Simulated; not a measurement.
# An interface of Mo on SiC, part 2 of 3

The task, for SiC: strain Mo to the base's plane, then build the interface, and read its line-up and energy.

DFT PBE, scalar-relativistic, plane waves, PAW. Earlier steps stand in the parts before.

**6. Relaxing the stack**

The COD entry's cell or inner coordinates are ideal or old and differ from later refinements, so a difference from it is no clean test against experiment.

File input.yaml:

```yaml
crystal:
  lattice:
    - [3.0969355112, 0.0, 0.0]
    - [0.0, 3.0969355112, 0.0]
    - [0.0, 0.0, 15.5669778312]
  atoms:
    - { symbol: C, position: [0.0, 0.5, 0.0321192723] }
    - { symbol: Si, position: [-0.5, -0.5, 0.1024561137] }
    - { symbol: C, position: [-0.5, 0.0, 0.1727929551] }
    - { symbol: Si, position: [-1.0, -1.0, 0.2431297964] }
    - { symbol: C, position: [-1.0, -0.5, 0.3134666378] }
    - { symbol: Si, position: [-1.5, -1.5, 0.3838034792] }
    - { symbol: C, position: [-1.5, -1.0, 0.4541403206] }
    - { symbol: Si, position: [-2.0, -2.0, 0.5244771619] }
    - { symbol: Mo, position: [-2.0, -2.0, 0.6998483888] }
    - { symbol: Mo, position: [-2.4987246005, -1.5012753995, 0.8028967246] }
    - { symbol: Mo, position: [-2.9974492011, -1.0025507989, 0.9059450604] }
    - { symbol: Mo, position: [-3.4961738016, -0.5038261984, 1.0089933962] }
basis:
  ecutwfc: 420
kpoints:
  mp_grid: { grid: [11, 11, 2] }
hamiltonian:
  xc: pbe
scf:
  occupations: { method: gaussian, width: 0.1 }
output:
  forces: true
  stress: true
  eigenvalues: true
  populations: true
  write_density: true
  write_potential: true
  elf: true
  volumetric_format: npy
relax:
  adjacent_minimum: "off"
  f_tol: 0.02
  max_steps: 70
  cell: { fix: [a, b, gamma, alpha, beta], stress_tol: 0.15 }
```

Run with:

```console
$ dft run input.yaml --threads 4 --pin off --max-ram 10240MiB --backend cpu --events-out ev --progress --plain --runs-dir out
```

The program printed:

```text
Warning: RAYON_NUM_THREADS=4 ignored (pool sized by the plan → 4); use --threads N
Engine: dft, x86_64-unknown-linux-gnu
Pseudopotentials: kind: paw
Pseudopotential: C, paw, valence charge 4, recommended cutoff 420 eV (normal), C.paw
Pseudopotential: Si, paw, valence charge 4, recommended cutoff 420 eV (normal), Si.paw
Pseudopotential: Mo, paw, valence charge 14, recommended cutoff 420 eV (normal), Mo.paw
Functional definition: PBE
  parameter kappa = 0.804
  parameter beta = 0.06672455060314922
  exchange = pbe_x(kappa = kappa, mu = beta*pi^2/3)
  correlation = pbe_c(beta = beta)
Crystal: 12 atoms, lattice volume = 149.303 Å³
Basis set: ecut = 420 eV, 2933 PW (Γ), exchange–correlation on 48×48×216 points (8 copies of the dense FFT grid, shifted against one another)
Bands: 56, of which v1, the nominal top of the filled ones, is band 44 counted from 1 (43 counted from 0)
Symmetry: 1 space group operations
Space group: P1 (ITA 1), of the structure as read, at distance tolerance 5.3e-5 Å
k-points: 122 of 242 (time reversal used)
Non-local potential: C, projectors of the file, l = 0: 2, l = 1: 2, l = 2: 1
Non-local potential: Si, projectors of the file, l = 0: 2, l = 1: 2, l = 2: 2
Non-local potential: Mo, projectors of the file, l = 0: 3, l = 1: 2, l = 2: 2, l = 3: 1
PAW form: soft (Blöchl's): semilocal exchange-correlation on the pseudo side does not see the compensation charge
PAW one-centre angular grid: C, 110 points (default); XC on 64 Gauss nodes
PAW one-centre angular grid: Si, 110 points (default); XC on 64 Gauss nodes
PAW one-centre angular grid: Mo, 590 points (default); XC on 64 Gauss nodes
Initial density: superposition of atomic densities (neutral atoms: chi_scale 0, normalization atom), corrected by the library's trained network
Initial wavefunctions: pseudopotential atomic-orbital guess
Functional: x = pbe(κ = 0.804, μ = 0.2195149727645171), c = pbe(β = 0.06672455060314922)
SCF iter   1: F=—  HF=-23342.843740 eV  |F-HF|=—  |Δ(HF+E_count)|=         —  Δρ=2.06e-2  dr2=7.25e-1  ethr=1.77e-3  ⟨swp⟩=7.8  Hψ=31898  notcnv=0  defer=9
preconditioner: auto → Kerker (q_TF=auto, 2.498 Å⁻¹)  [metal: Δε(μ)=0.020 eV  Ē_g=7.519 eV  σ=0.100 eV  W_gap=0.11  n_scr=40 (ndim 8)  ℏωp=22.7 eV  f_vac=0.000  D(μ)=4.07/eV (n_scr^D=30)]
SCF iter   2: F=—  HF=-23342.783155 eV  |F-HF|=—  |Δ(HF+E_count)|=   6.06e-2  Δρ=1.06e-2  dr2=2.88e-1  ethr=8.24e-4  ⟨swp⟩=2.0  Hψ=8383  notcnv=0  defer=100
SCF iter   3: F=—  HF=-23342.752005 eV  |F-HF|=—  |Δ(HF+E_count)|=   3.11e-2  Δρ=2.05e-3  dr2=7.26e-2  ethr=3.27e-4  ⟨swp⟩=2.7  Hψ=11466  notcnv=0  defer=100
SCF iter   4: F=—  HF=-23342.747013 eV  |F-HF|=—  |Δ(HF+E_count)|=   4.99e-3  Δρ=8.31e-4  dr2=1.88e-2  ethr=8.26e-5  ⟨swp⟩=1.0  Hψ=6314  notcnv=0  defer=100
SCF iter   5: F=—  HF=-23342.745500 eV  |F-HF|=—  |Δ(HF+E_count)|=   1.51e-3  Δρ=3.85e-4  dr2=2.08e-3  ethr=2.13e-5  ⟨swp⟩=1.4  Hψ=6566  notcnv=0  defer=100
SCF iter   6: F=—  HF=-23342.745336 eV  |F-HF|=—  |Δ(HF+E_count)|=   1.64e-4  Δρ=2.11e-4  dr2=3.48e-4  ethr=2.37e-6  ⟨swp⟩=2.1  Hψ=8717  notcnv=0  defer=134
SCF iter   7: F=—  HF=-23342.745312 eV  |F-HF|=—  |Δ(HF+E_count)|=   2.42e-5  Δρ=6.39e-5  dr2=9.88e-5  ethr=3.95e-7  ⟨swp⟩=2.0  Hψ=7946  notcnv=0  defer=158
SCF iter   8: F=—  HF=-23342.745424 eV  |F-HF|=—  |Δ(HF+E_count)|=   1.12e-4  Δρ=2.60e-5  dr2=2.59e-5  ethr=1.12e-7  ⟨swp⟩=1.2  Hψ=6765  notcnv=0  defer=478
SCF iter   9: F=—  HF=-23342.745422 eV  |F-HF|=—  |Δ(HF+E_count)|=   1.67e-6  Δρ=1.22e-5  dr2=3.48e-6  ethr=2.94e-8  ⟨swp⟩=1.4  Hψ=6456  notcnv=0  defer=478
SCF iter  10: F=—  HF=-23342.745422 eV  |F-HF|=—  |Δ(HF+E_count)|=   1.96e-7  Δρ=6.42e-6  dr2=3.13e-7  ethr=3.96e-9  ⟨swp⟩=2.0  Hψ=7945  notcnv=0  defer=478
SCF iter  11: F=-23342.745422 eV  HF=-23342.745422 eV  |F-HF|=2.21e-8  |Δ(HF+E_count)|=   3.20e-8  Δρ=2.06e-6  dr2=2.73e-8  ethr=1.14e-10  ⟨swp⟩=16.1  Hψ=48279  notcnv=0
SCF 1 converged in 11 iterations: F = -23342.745422 eV  dr2 = 2.73e-8
relax step   1: F+E_penalty+E_count = -23342.74542184 eV  Δ(F+E_penalty+E_count) = +0.000e0 eV  max|allowed force component| = 7.744e1 eV/Å  Δτ_max = 0.0000 Å  P = +59.116 GPa  Ω = 149.303 Å³  fix = [a, b, alpha, beta, gamma]  reactions: a +64.042, b +1.701 GPa; alpha -1.126, beta +0.455, gamma -0.011 GPa/rad  (11 SCF iters, dr2 threshold 1.00e-7 eV, accepted)
[... from here on, the SCF cycles and remarks between the steps are left out ...]
relax step   2: F+E_penalty+E_count = -23358.86559359 eV  Δ(F+E_penalty+E_count) = -1.612e1 eV  max|allowed force component| = 2.561e1 eV/Å  Δτ_max = 0.1964 Å  P = +32.374 GPa  Ω = 151.398 Å³  energy of the carried Pulay correction = -2.527e-3 eV  fix = [a, b, alpha, beta, gamma]  reactions: a +49.216, b +4.447 GPa; alpha -0.523, beta -0.150, gamma -0.010 GPa/rad  (10 SCF iters, dr2 threshold 1.20e-6 eV, accepted)
relax step   3: F+E_penalty+E_count = -23363.86091314 eV  Δ(F+E_penalty+E_count) = -4.995e0 eV  max|allowed force component| = 1.697e1 eV/Å  Δτ_max = 0.1949 Å  P = +15.578 GPa  Ω = 155.703 Å³  energy of the carried Pulay correction = -7.612e-3 eV  fix = [a, b, alpha, beta, gamma]  reactions: a +23.360, b +0.913 GPa; alpha -0.354, beta -0.063, gamma -0.003 GPa/rad  (9 SCF iters, dr2 threshold 1.20e-6 eV, accepted)
relax step   4: F+E_penalty+E_count = -23367.90033498 eV  Δ(F+E_penalty+E_count) = -4.039e0 eV  max|allowed force component| = 5.823e0 eV/Å  Δτ_max = 0.1960 Å  P = +1.833 GPa  Ω = 158.571 Å³  energy of the carried Pulay correction = -1.092e-2 eV  fix = [a, b, alpha, beta, gamma]  reactions: a +0.360, b +0.166 GPa; alpha -0.275, beta -0.198, gamma -0.013 GPa/rad  (10 SCF iters, dr2 threshold 1.20e-6 eV, accepted)
relax step   5: F+E_penalty+E_count = -23368.94388145 eV  Δ(F+E_penalty+E_count) = -1.044e0 eV  max|allowed force component| = 9.684e-1 eV/Å  Δτ_max = 0.2000 Å  P = -1.480 GPa  Ω = 157.482 Å³  energy of the carried Pulay correction = -9.672e-3 eV  fix = [a, b, alpha, beta, gamma]  reactions: a -4.703, b -0.295 GPa; alpha -0.593, beta -0.110, gamma +0.018 GPa/rad  (10 SCF iters, dr2 threshold 1.20e-6 eV, accepted)
relax step   6: F+E_penalty+E_count = -23369.01627346 eV  Δ(F+E_penalty+E_count) = -7.239e-2 eV  max|allowed force component| = 2.108e-1 eV/Å  Δτ_max = 0.2000 Å  P = -2.278 GPa  Ω = 157.532 Å³  energy of the carried Pulay correction = -9.729e-3 eV  fix = [a, b, alpha, beta, gamma]  reactions: a -4.992, b -0.925 GPa; alpha -3.211, beta -0.071, gamma +0.025 GPa/rad  (8 SCF iters, dr2 threshold 1.20e-6 eV, accepted)
relax step   7: F+E_penalty+E_count = -23369.09249919 eV  Δ(F+E_penalty+E_count) = -7.623e-2 eV  max|allowed force component| = 6.492e-1 eV/Å  Δτ_max = 0.1951 Å  P = -2.320 GPa  Ω = 156.879 Å³  energy of the carried Pulay correction = -8.976e-3 eV  fix = [a, b, alpha, beta, gamma]  reactions: a -4.307, b -1.084 GPa; alpha -5.439, beta -0.026, gamma +0.035 GPa/rad  (9 SCF iters, dr2 threshold 1.20e-6 eV, accepted)
relax step   8: F+E_penalty+E_count = -23369.19472232 eV  Δ(F+E_penalty+E_count) = -1.022e-1 eV  max|allowed force component| = 9.896e-1 eV/Å  Δτ_max = 0.1952 Å  P = -2.623 GPa  Ω = 156.095 Å³  energy of the carried Pulay correction = -8.068e-3 eV  fix = [a, b, alpha, beta, gamma]  reactions: a -3.892, b -1.504 GPa; alpha -7.412, beta -0.011, gamma +0.027 GPa/rad  (8 SCF iters, dr2 threshold 1.20e-6 eV, accepted)
relax step   9: F+E_penalty+E_count = -23369.30532509 eV  Δ(F+E_penalty+E_count) = -1.106e-1 eV  max|allowed force component| = 8.986e-1 eV/Å  Δτ_max = 0.1949 Å  P = -2.634 GPa  Ω = 154.962 Å³  energy of the carried Pulay correction = -6.747e-3 eV  fix = [a, b, alpha, beta, gamma]  reactions: a -3.609, b -1.760 GPa; alpha -8.669, beta -0.018, gamma +0.004 GPa/rad  (10 SCF iters, dr2 threshold 1.20e-6 eV, accepted)
relax step  10: F+E_penalty+E_count = -23369.45355073 eV  Δ(F+E_penalty+E_count) = -1.482e-1 eV  max|allowed force component| = 6.941e-1 eV/Å  Δτ_max = 0.2000 Å  P = -0.317 GPa  Ω = 151.536 Å³  energy of the carried Pulay correction = -2.693e-3 eV  fix = [a, b, alpha, beta, gamma]  reactions: a -2.124, b -0.183 GPa; alpha -5.050, beta +0.008, gamma +0.062 GPa/rad  (10 SCF iters, dr2 threshold 1.20e-6 eV, accepted)
relax step  11: F+E_penalty+E_count = -23369.15536306 eV  Δ(F+E_penalty+E_count) = +2.982e-1 eV  max|allowed force component| = 2.221e0 eV/Å  Δτ_max = 0.1957 Å  P = -1.463 GPa  Ω = 152.492 Å³  energy of the carried Pulay correction = -3.833e-3 eV  fix = [a, b, alpha, beta, gamma]  (8 SCF iters, dr2 threshold 1.20e-6 eV, rejected (line search))
relax step  12: F+E_penalty+E_count = -23369.53630924 eV  Δ(F+E_penalty+E_count) = -8.276e-2 eV  max|allowed force component| = 7.650e-1 eV/Å  Δτ_max = 0.0978 Å  P = -0.339 GPa  Ω = 150.948 Å³  energy of the carried Pulay correction = -1.988e-3 eV  fix = [a, b, alpha, beta, gamma]  reactions: a -1.917, b -0.082 GPa; alpha -3.181, beta +0.025, gamma +0.057 GPa/rad  (12 SCF iters, accepted)
relax step  13: F+E_penalty+E_count = -23369.65685720 eV  Δ(F+E_penalty+E_count) = -1.205e-1 eV  max|allowed force component| = 7.056e-1 eV/Å  Δτ_max = 0.1000 Å  P = -0.553 GPa  Ω = 150.393 Å³  energy of the carried Pulay correction = -1.320e-3 eV  fix = [a, b, alpha, beta, gamma]  reactions: a -1.958, b -0.244 GPa; alpha -1.606, beta +0.036, gamma +0.045 GPa/rad  (7 SCF iters, dr2 threshold 1.20e-6 eV, accepted)
relax step  14: F+E_penalty+E_count = -23369.73119230 eV  Δ(F+E_penalty+E_count) = -7.434e-2 eV  max|allowed force component| = 1.160e0 eV/Å  Δτ_max = 0.1449 Å  P = -0.035 GPa  Ω = 149.252 Å³  energy of the carried Pulay correction = +6.169e-5 eV  fix = [a, b, alpha, beta, gamma]  reactions: a -1.927, b -0.098 GPa; alpha -0.237, beta +0.028, gamma +0.049 GPa/rad  (8 SCF iters, dr2 threshold 1.20e-6 eV, accepted)
relax step  15: F+E_penalty+E_count = -23369.67987730 eV  Δ(F+E_penalty+E_count) = +5.131e-2 eV  max|allowed force component| = 1.347e0 eV/Å  Δτ_max = 0.1536 Å  P = +1.442 GPa  Ω = 148.339 Å³  energy of the carried Pulay correction = +1.174e-3 eV  fix = [a, b, alpha, beta, gamma]  (9 SCF iters, dr2 threshold 1.20e-6 eV, rejected (line search))
relax step  16: F+E_penalty+E_count = -23369.86236133 eV  Δ(F+E_penalty+E_count) = -1.312e-1 eV  max|allowed force component| = 6.676e-1 eV/Å  Δτ_max = 0.0766 Å  P = -0.990 GPa  Ω = 149.663 Å³  energy of the carried Pulay correction = -4.368e-4 eV  fix = [a, b, alpha, beta, gamma]  reactions: a -2.412, b -1.110 GPa; alpha +0.012, beta +0.028, gamma +0.034 GPa/rad  (12 SCF iters, accepted)
relax step  17: F+E_penalty+E_count = -23369.92452382 eV  Δ(F+E_penalty+E_count) = -6.216e-2 eV  max|allowed force component| = 1.400e-1 eV/Å  Δτ_max = 0.1000 Å  P = -1.968 GPa  Ω = 149.951 Å³  energy of the carried Pulay correction = -7.860e-4 eV  fix = [a, b, alpha, beta, gamma]  reactions: a -3.563, b -2.267 GPa; alpha +0.028, beta +0.004, gamma +0.004 GPa/rad  (8 SCF iters, dr2 threshold 1.20e-6 eV, accepted)
relax step  18: F+E_penalty+E_count = -23369.92632449 eV  Δ(F+E_penalty+E_count) = -1.801e-3 eV  max|allowed force component| = 5.037e-2 eV/Å  Δτ_max = 0.0150 Å  P = -1.853 GPa  Ω = 149.916 Å³  energy of the carried Pulay correction = -7.431e-4 eV  fix = [a, b, alpha, beta, gamma]  reactions: a -3.373, b -2.164 GPa; alpha +0.001, beta +0.023, gamma +0.000 GPa/rad  (6 SCF iters, dr2 threshold 1.20e-6 eV, accepted)
relax step  19: F+E_penalty+E_count = -23369.92642209 eV  Δ(F+E_penalty+E_count) = -9.759e-5 eV  max|allowed force component| = 1.635e-2 eV/Å  Δτ_max = 0.0032 Å  P = -1.822 GPa  Ω = 149.894 Å³  energy of the carried Pulay correction = -7.159e-4 eV  fix = [a, b, alpha, beta, gamma]  reactions: a -3.354, b -2.138 GPa; alpha -0.001, beta +0.023, gamma +0.000 GPa/rad  (6 SCF iters, dr2 threshold 1.59e-7 eV, accepted)
relax step  20: F+E_penalty+E_count = -23369.92644060 eV  Δ(F+E_penalty+E_count) = -1.851e-5 eV  max|allowed force component| = 3.966e-3 eV/Å  Δτ_max = 0.0016 Å  P = -1.842 GPa  Ω = 149.904 Å³  energy of the carried Pulay correction = -7.284e-4 eV  fix = [a, b, alpha, beta, gamma]  reactions: a -3.371, b -2.152 GPa; alpha +0.000, beta +0.026, gamma +0.000 GPa/rad  (8 SCF iters, accepted)
relax step  21: F+E_penalty+E_count = -23369.92644415 eV  Δ(F+E_penalty+E_count) = -3.556e-6 eV  max|allowed force component| = 4.260e-3 eV/Å  Δτ_max = 0.0006 Å  P = -1.841 GPa  Ω = 149.904 Å³  energy of the carried Pulay correction = -7.284e-4 eV  fix = [a, b, alpha, beta, gamma]  reactions: a -3.371, b -2.150 GPa; alpha -0.000, beta +0.028, gamma +0.000 GPa/rad  (6 SCF iters, accepted)
relax step  22: F+E_penalty+E_count = -23369.92645438 eV  Δ(F+E_penalty+E_count) = -1.023e-5 eV  max|allowed force component| = 6.029e-3 eV/Å  Δτ_max = 0.0025 Å  P = -1.839 GPa  Ω = 149.904 Å³  energy of the carried Pulay correction = -7.288e-4 eV  fix = [a, b, alpha, beta, gamma]  reactions: a -3.371, b -2.146 GPa; alpha -0.000, beta +0.038, gamma -0.000 GPa/rad  (7 SCF iters, accepted)
relax step  23: F+E_penalty+E_count = -23369.92653344 eV  Δ(F+E_penalty+E_count) = -7.906e-5 eV  max|allowed force component| = 3.614e-2 eV/Å  Δτ_max = 0.0186 Å  P = -1.819 GPa  Ω = 149.903 Å³  energy of the carried Pulay correction = -7.279e-4 eV  fix = [a, b, alpha, beta, gamma]  reactions: a -3.353, b -2.116 GPa; alpha -0.001, beta +0.107, gamma -0.006 GPa/rad  (9 SCF iters, accepted)
Step cancelled. What follows is not a result of the run: it is the report of the last solve that finished, which converged after 9 SCF iterations.
Free energy (F): -23369.926533 eV
Harris-Foulkes:  -23369.926533 eV  (|F-HF|=3.13e-10)
Internal energy: -23369.906921 eV  (E = F + TS)
E sigma→0 (E₀):  -23369.916727 eV
Entropy (-TS):   -0.019613 eV (-1.634 meV/atom)
Fermi energy:    14.451362 eV
--- Per-component energies (eV) ---
  E_band       = -341.697482
  E_kinetic    = 2297.171679
  E_local      = -13935.268151  (includes V_loc(G=0)·N_el)
  E_nonlocal   = 777.887750
  E_hartree    = 6239.686129
  E_xc         = -1152.526474
  E_vxc        = -1349.104854  (∫ρ·V_xc dr)
  E_paw        = -15252.533252  (= ΣΔE_a)
  E_vpaw       = -611.754921  (= ΣTr[D̂ρ^β])
  E_aug_tail   = 0.000202  (compensation charges beyond the density's cutoff)
  E_ewald      = -2344.324805
  E_smearing   = -0.019613  (= −TS)
  E_closure    = 0.000000  (closes the sum)
  Σ components = -23369.926533   (vs F -23369.926533, Δ=0.00e0)
--- Forces (eV/Å), atoms counted from 1 ---
  atom   1  C      0.00462541    -0.00130592    -0.01454466
  atom   2  Si    -0.01030700    -0.00887371     0.01084174
  atom   3  C      0.00194527     0.00133961     0.02303290
  atom   4  Si    -0.00100671     0.00088362    -0.03614132
  atom   5  C      0.00039656     0.00068531     0.01216391
  atom   6  Si    -0.00056075    -0.00195513    -0.01290275
  atom   7  C      0.00078951     0.00520317     0.00779676
  atom   8  Si    -0.00140887    -0.00600483     0.00493669
  atom   9  Mo    -0.00426488     0.00415643     0.00772554
  atom  10  Mo     0.00693846    -0.00504677    -0.02232686
  atom  11  Mo    -0.01132132     0.02339540     0.00236006
  atom  12  Mo     0.01417464    -0.01247730     0.01705923
  max |Σ_I F_I| component: 1.23e-6 eV/Å
--- Stress (GPa, compression-positive) ---
       -3.546535       0.006093      -0.106760
        0.006093      -2.309476       0.000510
       -0.106760       0.000510      -0.182057
  P = ⅓ Tr σ = -2.0127 GPa (-20.127 kbar)
--- Band table (eV; the first three rows and the last of 122) ---
  k-point 0: bands = ["-46.9587", "-46.6852", "-46.4016", "-45.9952", "-21.1848", "-21.1100", "-21.0828", "-20.8405", "-20.7101", "-20.6870", "-20.4956", "-20.3348", "-20.3339", "-19.9453", "-19.8224", "-19.8015", "-1.5105", "-0.4939", "0.8275", "2.2343", "5.7637", "7.1147", "8.2162", "9.1383", "9.3076", "10.0102", "10.3499", "10.4684", "10.4723", "10.6547", "11.0318", "11.2180", "11.7714", "11.9403", "12.1028", "12.6085", "12.9019", "13.0609", "13.1182", "13.1485", "13.5258", "13.5950", "14.0126", "14.0532", "14.5280", "14.6660", "15.0700", "15.7351", "15.7385", "15.9769", "16.3784", "16.7280", "17.4934", "17.6324", "17.7919", "17.9901"]
[... 3 lines left out ...]
End of that report.
Error: SIGTERM received: cancelled by the caller after 23 completed ionic steps
```

Wall time 11 min (4 threads of AMD EPYC 7R43 (Zen 3), shared host).

Time ran out before the run ended; nothing from it is used below.

**7. The interface cell**

4 atoms of Mo (100) lie on 8 atoms of SiC (100), repeated as a superlattice. The planes that meet are Si and Mo at one interface, C and Mo at the other. The film is shifted by (0.5, 0.5) of the plane's vectors.

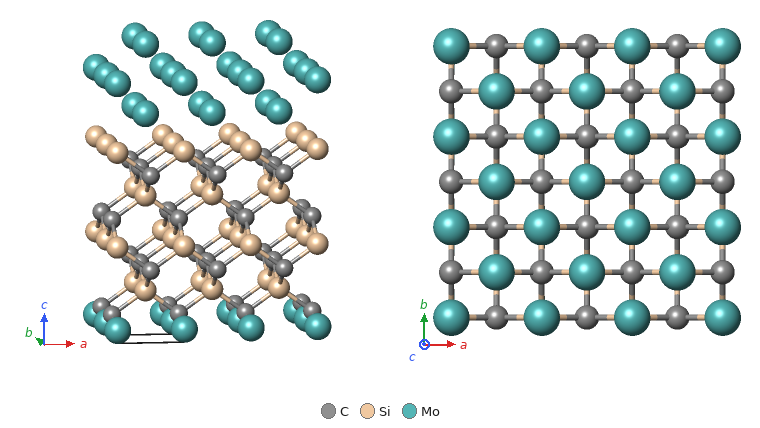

The stack as built, seen from the side (left, normal up) and from above (right); carbon grey, silicon light orange, molybdenum teal. 3×3 surface cells are drawn (two deep in side views), with atoms on the cell's edges repeated; the outline under the slab is one cell, and the vacuum is left out.

(Part 2 of 3 ends here.)
